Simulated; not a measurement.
**AlBH₂ (singlet): correlated methods under varied settings at a displaced geometry (v2)**

Aim: run AlBH₂ (singlet) at one geometry under a spread of methods and options, and see what each costs and gives.

The runs use an electronic-structure code, Gaussian basis; the settings change from run to run.

13 further runs of the same task are left out: 6 that didn't finish, 7 set aside as unsound or not needed. Runs told in other sessions of the task aren't counted.

**1. The system**

The geometry is a PBE0/def2-TZVP stationary point (not a proven minimum) with its atoms shifted at random (size 0.100 Å).

4 atoms, charge 0, spin multiplicity 1.

Atoms are counted from 1 here; the program's logs count them from 0.

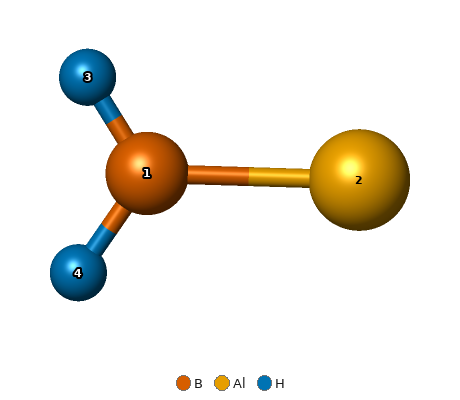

The structure; boron orange, aluminium amber, hydrogen blue; atoms are numbered from 1 in the order of the file.

Geometry (Å):

```xyz
4
charge 0, multiplicity 1
B     0.11411   -0.00306    1.47629
Al   -0.05076    0.00532   -0.75256
H     0.02586    0.97787    2.14634
H     0.10897   -1.08736    2.16456
```

**2. CCSD on UHF/def2-SVP**

File in.yaml:

```yaml
crystal:
  periodic: [false, false, false]
  atoms:
    - {symbol: B, position_ang: [0.114114, -0.003058, 1.476293]}
    - {symbol: Al, position_ang: [-0.050760, 0.005315, -0.752564]}
    - {symbol: H, position_ang: [0.025860, 0.977872, 2.146343]}
    - {symbol: H, position_ang: [0.108969, -1.087358, 2.164557]}
basis:
  gaussian: {orbitals: def2-SVP}
magnetization: {spin_polarized: true, initial_magnetization: 0}
correlation: {method: ccsd, electrons: all}
```

Launch:

```bash
$ dft run in.yaml --threads 1 --pin off --events-out ev --progress --plain --max-ram 2393MiB
```

Output (excerpt; [...] marks lines left out):

```text
Functional definition: HF
  name "HF"
  cite "Fock, Z. Phys. 61, 126 (1930) doi:10.1007/BF01340294"
  parent pbe
[...]
408 factors; integrals over basis functions are off by at most 1.3e-3 eV
[...]
mean field -7281.29103267 eV, -267.5825100145 hartree, gradient 3.2e-6 eV, S^2 0.616223; 14 other end points of the search recorded, 0 dependent functions left out
determinant -7281.29103267 eV, -267.5825100145 hartree, with singles and doubles -7285.66684672 eV, -267.7433182148 hartree
determinant -7280.51540560 eV, -267.5540062454 hartree, with singles and doubles -7284.85602132 eV, -267.7135209308 hartree
determinant -7279.55813529 eV, -267.5188272100 hartree, with singles and doubles -7283.75274236 eV, -267.6729761767 hartree
determinant -7281.13266644 eV, -267.5766901628 hartree, with singles and doubles -7285.74408258 eV, -267.7461565802 hartree
reference -7281.29103267 eV, -267.5825100145 hartree; 10, 10 occupied and 32, 32 virtual orbitals, 408 factors
second order -3.36391253 eV of doubles, -0.00000000 eV of singles
cycle   1  -4.37984348 eV  change   -4.0e-3 eV  update   1.3e-2
[...]
cycle  13  -4.43804263 eV  change    9.7e-8 eV  update   1.2e-5
Total energy: -7285.72907530 eV, -267.7456050727 hartree
```

It took 6 s on 1 thread of Arm Neoverse V1, shared host.

From the report: ⟨S²⟩ of the determinant 0.616 (pure singlet: 0.00); correlation -4.4380 eV; T1 0.073; largest double amplitude 0.10. The determinant of CCSD (⟨S²⟩ 0.62) is far from a pure spin state, so its energy mixes those of several spin states; that is harmless only where they are near-degenerate.

**3. CISD/6-31G**

in.yaml: that of step 2 with these lines changed.

```diff
@@ -8,4 +8,3 @@
 basis:
-  gaussian: {orbitals: def2-SVP}
-magnetization: {spin_polarized: true, initial_magnetization: 0}
-correlation: {method: ccsd, electrons: all}
+  gaussian: {orbitals: 6-31G}
+correlation: {active_space: {ras: {orbitals: [10, 0, 16], electrons: 20, max_holes: 2, max_particles: 2}, fixed_orbitals: true}}
```

Launched as before.

Output:

```text
Functional definition: HF
  name "HF"
  cite "Fock, Z. Phys. 61, 126 (1930) doi:10.1007/BF01340294"
  parent pbe
  exchange = exact_x
  correlation = 0
328 factors; integrals over basis functions are off by at most 2.9e-4 eV
mean field evaluation 1: about -7282.4156 eV, gradient 9.0e0 eV
mean field evaluation 2: about -7282.4136 eV, gradient 8.9e0 eV
mean field evaluation 4: about -7282.9673 eV, gradient 6.1e-1 eV
mean field evaluation 8: about -7282.9715 eV, gradient 2.9e-3 eV
mean field -7282.97147662 eV, -267.6442651905 hartree, gradient 5.4e-6 eV, S^2 0.000000; 0 other end points of the search recorded, 0 dependent functions left out
reference -7282.97147662 eV, -267.6442651905 hartree; 10, 10 occupied and 16, 16 virtual orbitals, 328 factors
state -7285.77291091 eV, -267.7472160015 hartree
Total energy: -7285.77291091 eV, -267.7472160015 hartree
```

Wall time 0.93 s (1 thread of Arm Neoverse V1, shared host).

From the report: 36,721 determinants.

**4. BCCD on RHF/6-31G**

in.yaml: that of step 3 with these lines changed.

```diff
@@ -8,3 +8,4 @@
 basis:
-  gaussian: {orbitals: 6-31G}
-correlation: {active_space: {ras: {orbitals: [10, 0, 16], electrons: 20, max_holes: 2, max_particles: 2}, fixed_orbitals: true}}
+  gaussian: {orbitals: 6-31G, fitting: {mean_field: def2-universal-jkfit}}
+magnetization: {spin_polarized: false}
+correlation: {method: bccd, electrons: outside_noble_gas}
```

The command is unchanged.

Output (excerpt; [...] marks lines left out):

```text
Functional definition: HF
  name "HF"
  cite "Fock, Z. Phys. 61, 126 (1930) doi:10.1007/BF01340294"
  parent pbe
[...]
239 factors; integrals over basis functions are off by at most 7.1e-2 eV
[...]
mean field -7282.97153647 eV, -267.6442673899 hartree, gradient 1.4e-6 eV, S^2 0.000000; 0 other end points of the search recorded, 0 dependent functions left out; unrestricted orbitals would lower it
[...]
6 core orbitals not correlated: weight in the atoms' cores, before any rotation towards them, 1.000 or more for the frozen orbitals, at most 0.000 for the correlated occupied ones
reference -7282.97153647 eV, -267.6442673899 hartree; 4, 4 occupied and 16, 16 virtual orbitals, 239 factors
second order -2.07841699 eV of doubles, -0.00000000 eV of singles
cycle   1  -2.59307147 eV  change   -5.1e-1 eV  update   7.5e-2
[...]
cycle  14  -2.87223764 eV  change    1.5e-6 eV  update   2.3e-6
Total energy: -7285.84377411 eV, -267.7498201763 hartree
```

Run time: 0.18 s. Hardware: 1 thread of Arm Neoverse V1, shared host.

From the report: correlation -2.8722 eV; largest double amplitude 0.10.

**5. CISDT/STO-3G**

in.yaml: that of step 4 with these lines changed.

```diff
@@ -8,4 +8,3 @@
 basis:
-  gaussian: {orbitals: 6-31G, fitting: {mean_field: def2-universal-jkfit}}
-magnetization: {spin_polarized: false}
-correlation: {method: bccd, electrons: outside_noble_gas}
+  gaussian: {orbitals: STO-3G}
+correlation: {active_space: {ras: {orbitals: [10, 0, 6], electrons: 20, max_holes: 3, max_particles: 3}, fixed_orbitals: true}}
```

The command is unchanged.

Output:

```text
Functional definition: HF
  name "HF"
  cite "Fock, Z. Phys. 61, 126 (1930) doi:10.1007/BF01340294"
  parent pbe
  exchange = exact_x
  correlation = 0
180 factors; integrals over basis functions are off by at most 9.4e-5 eV
mean field evaluation 1: about -7194.1872 eV, gradient 1.1e1 eV
mean field evaluation 2: about -7194.2000 eV, gradient 1.1e1 eV
mean field evaluation 4: about -7195.0816 eV, gradient 4.6e-1 eV
mean field evaluation 8: about -7195.0833 eV, gradient 1.6e-2 eV
mean field evaluation 16: about -7195.0574 eV, gradient 1.8e0 eV
mean field -7195.08330857 eV, -264.4144345873 hartree, gradient 6.2e-7 eV, S^2 0.000000; 1 other end points of the search recorded, 0 dependent functions left out
reference -7195.08330857 eV, -264.4144345873 hartree; 10, 10 occupied and 6, 6 virtual orbitals, 180 factors
state -7197.51620261 eV, -264.5038417942 hartree
Total energy: -7197.51620261 eV, -264.5038417942 hartree
```

It took 0.63 s on 1 thread of Arm Neoverse V1, shared host.

From the report: 90,871 determinants.

**6. HF/6-31G**

in.yaml: that of step 5 with these lines changed.

```diff
@@ -8,3 +8,5 @@
 basis:
-  gaussian: {orbitals: STO-3G}
-correlation: {active_space: {ras: {orbitals: [10, 0, 6], electrons: 20, max_holes: 3, max_particles: 3}, fixed_orbitals: true}}
+  gaussian: {orbitals: 6-31G}
+magnetization: {spin_polarized: false}
+hamiltonian: {xc: hf}
+output: {orbitals: {seedname: orbitals}}
```

Launched as before.

Output:

```text
Functional definition: HF
  name "HF"
  cite "Fock, Z. Phys. 61, 126 (1930) doi:10.1007/BF01340294"
  parent pbe
  exchange = exact_x
  correlation = 0
328 factors; integrals over basis functions are off by at most 2.9e-4 eV
mean field evaluation 1: about -7282.4156 eV, gradient 9.0e0 eV
mean field evaluation 2: about -7282.4136 eV, gradient 8.9e0 eV
mean field evaluation 4: about -7282.9673 eV, gradient 6.1e-1 eV
mean field evaluation 8: about -7282.9715 eV, gradient 2.9e-3 eV
mean field -7282.97147662 eV, -267.6442651905 hartree, gradient 2.3e-5 eV, S^2 0.000000; 0 other end points of the search recorded, 0 dependent functions left out
reference -7282.97147662 eV, -267.6442651905 hartree; 10, 10 occupied and 16, 16 virtual orbitals, 328 factors
Total energy: -7282.97147662 eV, -267.6442651905 hartree
```

Wall time 0.15 s (1 thread of Arm Neoverse V1, shared host).

**7. CCSD/cc-pVTZ**

in.yaml: that of step 6 with these lines changed.

```diff
@@ -8,5 +8,6 @@
 basis:
-  gaussian: {orbitals: 6-31G}
+  gaussian: {orbitals: cc-pVTZ}
 magnetization: {spin_polarized: false}
-hamiltonian: {xc: hf}
-output: {orbitals: {seedname: orbitals}}
+hamiltonian: {xc: {name: B3LYP}}
+correlation: {method: ccsd, electrons: outside_noble_gas}
+output: {forces: true}
```

Same command.

Output (excerpt; [...] marks lines left out):

```text
Functional definition: B3LYP
  name "B3LYP"
  cite "Stephens, Devlin, Chabalowski & Frisch, J. Phys. Chem. 98, 11623 (1994) doi:10.1021/j100096a001"
  cite "Becke, Phys. Rev. A 38, 3098 (1988) doi:10.1103/PhysRevA.38.3098"
  cite "Lee, Yang & Parr, Phys. Rev. B 37, 785 (1988) doi:10.1103/PhysRevB.37.785"
  cite "Vosko, Wilk & Nusair, Can. J. Phys. 58, 1200 (1980) doi:10.1139/p80-159"
[...]
549 factors; integrals over basis functions are off by at most 1.4e-3 eV
[...]
mean field -7304.12940696 eV, -268.4218047891 hartree, gradient 5.3e-6 eV, S^2 0.000000; 0 other end points of the search recorded, 0 dependent functions left out; unrestricted orbitals would lower it
6 core orbitals not correlated: weight in the atoms' cores, before any rotation towards them, 1.000 or more for the frozen orbitals, at most 0.000 for the correlated occupied ones
reference -7283.96822823 eV, -267.6808951363 hartree; 4, 4 occupied and 82, 82 virtual orbitals, 549 factors
second order -4.27732993 eV of doubles, -0.16699608 eV of singles
cycle   1  -4.99307332 eV  change   -5.5e-1 eV  update   7.2e-2
[...]
cycle  16  -5.28725045 eV  change    8.3e-7 eV  update   1.3e-6
[...]
Total energy: -7289.25547868 eV, -267.8751980066 hartree
Atom 0 at     0.114114    -0.003058     1.476293 Å, force    -0.253465    -1.423681     0.592437 eV/Å
Atom 1 at    -0.050760     0.005315    -0.752564 Å, force     0.062772    -0.016341    -0.017378 eV/Å
Atom 2 at     0.025860     0.977872     2.146343 Å, force     0.090296     0.181033     0.194093 eV/Å
Atom 3 at     0.108969    -1.087358     2.164557 Å, force     0.100397     1.258989    -0.769152 eV/Å
Dipole moment:     0.038413     0.026598     0.026032 e Å
```

It took 8 s on 1 thread of Arm Neoverse V1, shared host; peak memory 0.3 GiB.

From the report: correlation -5.2873 eV; T1 0.015; largest double amplitude 0.08. The orbitals are Kohn-Sham ones, so correlation energy and T1 don't compare with those on Hartree-Fock orbitals.

**8. CCSD on RHF/6-31G***

in.yaml: that of step 7 with these lines changed.

```diff
@@ -8,6 +8,6 @@
 basis:
-  gaussian: {orbitals: cc-pVTZ}
+  gaussian: {orbitals: "6-31G*"}
 magnetization: {spin_polarized: false}
-hamiltonian: {xc: {name: B3LYP}}
-correlation: {method: ccsd, electrons: outside_noble_gas}
-output: {forces: true}
+correlation: {method: ccsd, electrons: all}
+accuracy: high
+scf: {lower_state_search: off}
```

Launched as before.

Output (excerpt; [...] marks lines left out):

```text
Functional definition: HF
  name "HF"
  cite "Fock, Z. Phys. 61, 126 (1930) doi:10.1007/BF01340294"
  parent pbe
[...]
741 factors; integrals over basis functions are off by at most 3.2e-9 eV
[...]
mean field -7283.44533415 eV, -267.6616791333 hartree, gradient 3.8e-8 eV, S^2 0.000000; 0 other end points of the search recorded, 0 dependent functions left out
reference -7283.44533415 eV, -267.6616791333 hartree; 10, 10 occupied and 28, 28 virtual orbitals, 741 factors
second order -3.38044441 eV of doubles, -0.00000000 eV of singles
cycle   1  -3.97586591 eV  change   -6.0e-1 eV  update   7.7e-2
[...]
cycle  29  -4.28401607 eV  change   6.0e-10 eV  update   1.9e-9
Total energy: -7287.72935021 eV, -267.8191138200 hartree
Checks for a lower state left out: stability, starts, cluster_reference, orbital_swaps, neighbouring_geometries, increment
```

Wall time 1.2 s (1 thread of Arm Neoverse V1, shared host).

From the report: correlation -4.2840 eV; T1 0.010; largest double amplitude 0.09.

**9. CISD/x2c-TZVPPall**

in.yaml: that of step 8 with these lines changed.

```diff
@@ -8,6 +8,4 @@
 basis:
-  gaussian: {orbitals: "6-31G*"}
-magnetization: {spin_polarized: false}
-correlation: {method: ccsd, electrons: all}
-accuracy: high
+  gaussian: {orbitals: x2c-TZVPPall}
+correlation: {active_space: {ras: {orbitals: [4, 0, 91], electrons: 8, max_holes: 2, max_particles: 2}, fixed_orbitals: true}}
 scf: {lower_state_search: off}
```

The command is unchanged.

Output:

```text
Functional definition: HF
  name "HF"
  cite "Fock, Z. Phys. 61, 126 (1930) doi:10.1007/BF01340294"
  parent pbe
  exchange = exact_x
  correlation = 0
these checks for a lower state are left out or cut short: stability, starts, cluster_reference, orbital_swaps, neighbouring_geometries, increment
589 factors; integrals over basis functions are off by at most 1.5e-3 eV
mean field evaluation 1: about -7295.2126 eV, gradient 1.2e1 eV
mean field evaluation 2: about -7295.2128 eV, gradient 1.2e1 eV
mean field evaluation 4: about -7296.1746 eV, gradient 1.3e0 eV
mean field evaluation 8: about -7296.1965 eV, gradient 1.0e-2 eV
mean field -7296.19652781 eV, -268.1302768575 hartree, gradient 1.1e-6 eV, S^2 0.000000; 0 other end points of the search recorded, 0 dependent functions left out
reference -7296.19652781 eV, -268.1302768575 hartree; 10, 10 occupied and 91, 91 virtual orbitals, 589 factors
state -7300.88049259 eV, -268.3024093881 hartree
Total energy: -7300.88049259 eV, -268.3024093881 hartree
Relativity: scalar
Checks for a lower state left out: stability, starts, cluster_reference, orbital_swaps, neighbouring_geometries, increment
```

Run time: 9.5 s. Hardware: 1 thread of Arm Neoverse V1, shared host; peak memory 0.74 GiB.

From the report: 182,365 determinants.

**10. CCSDT/def2-mTZVP**

File in.yaml:

```yaml
crystal:
  periodic: [false, false, false]
  atoms:
    - {symbol: B, position_ang: [0.114114, -0.003058, 1.476293]}
    - {symbol: Al, position_ang: [-0.050760, 0.005315, -0.752564]}
    - {symbol: H, position_ang: [0.025860, 0.977872, 2.146343]}
    - {symbol: H, position_ang: [0.108969, -1.087358, 2.164557]}
basis:
  gaussian: {orbitals: def2-mTZVP}
magnetization: {spin_polarized: true, initial_magnetization: 0}
hamiltonian: {xc: {name: B3LYP}}
correlation: {method: ccsdt, electrons: outside_noble_gas}
accuracy: high
```

Same command.

Output (excerpt; [...] marks lines left out):

```text
Functional definition: B3LYP
  name "B3LYP"
  cite "Stephens, Devlin, Chabalowski & Frisch, J. Phys. Chem. 98, 11623 (1994) doi:10.1021/j100096a001"
  cite "Becke, Phys. Rev. A 38, 3098 (1988) doi:10.1103/PhysRevA.38.3098"
  cite "Lee, Yang & Parr, Phys. Rev. B 37, 785 (1988) doi:10.1103/PhysRevB.37.785"
  cite "Vosko, Wilk & Nusair, Can. J. Phys. 58, 1200 (1980) doi:10.1139/p80-159"
[...]
891 factors; integrals over basis functions are off by at most 3.8e-9 eV
[...]
mean field -7303.92031744 eV, -268.4141208908 hartree, gradient 2.5e-8 eV, S^2 0.213567; 8 other end points of the search recorded, 0 dependent functions left out
6 core orbitals not correlated: weight in the atoms' cores, before any rotation towards them, 1.000 or more for the frozen orbitals, at most 0.000 for the correlated occupied ones
reference -7283.77620681 eV, -267.6738384793 hartree; 4, 4 occupied and 37, 37 virtual orbitals, 891 factors
second order -3.03796628 eV of doubles, -0.16445780 eV of singles
cycle   1  -3.65189506 eV  change   -4.5e-1 eV  update   7.5e-2
[...]
cycle  43  -4.08299180 eV  change  -2.0e-10 eV  update  8.3e-10
Total energy: -7287.85919861 eV, -267.8238856605 hartree
```

Run time: 52 s. Hardware: 1 thread of Arm Neoverse V1, shared host; peak memory 0.31 GiB.

From the report: ⟨S²⟩ of the determinant 0.214 (pure singlet: 0.00); correlation -4.0830 eV; T1 0.075; largest double amplitude 0.10. The orbitals are Kohn-Sham ones, so correlation energy and T1 don't compare with those on Hartree-Fock orbitals.

**11. The runs in one table**

```csv
level,correlated,functions,energy (eV),time
CCSD on UHF/def2-SVP,all,42,-7285.7291,6 s
CISD/6-31G,all,26,-7285.7729,0.93 s
BCCD on RHF/6-31G,outside noble gas,26,-7285.8438,0.18 s
CISDT/STO-3G,all,16,-7197.5162,0.63 s
HF/6-31G,,26,-7282.9715,0.15 s
CCSD/cc-pVTZ (on B3LYP orbitals),outside noble gas,92,-7289.2555,8 s
CCSD on RHF/6-31G*,all,38,-7287.7294,1.2 s
CISD/x2c-TZVPPall,valence,101,-7300.8805,9.5 s
CCSDT/def2-mTZVP (on B3LYP orbitals),outside noble gas,47,-7287.8592,52 s
```

**12. Summary of results**

```
quantity                                       value
    runs                                           9
quickest                            HF/6-31G, 0.15 s
 slowest  CCSDT/def2-mTZVP (on B3LYP orbitals), 52 s
```

**Reading.** Total energies in different bases, with other cores or another treatment of relativity can't be set against each other. CCSDT/def2-mTZVP (on B3LYP orbitals) took 347 times as long as HF/6-31G; the jobs differ in more than the method.
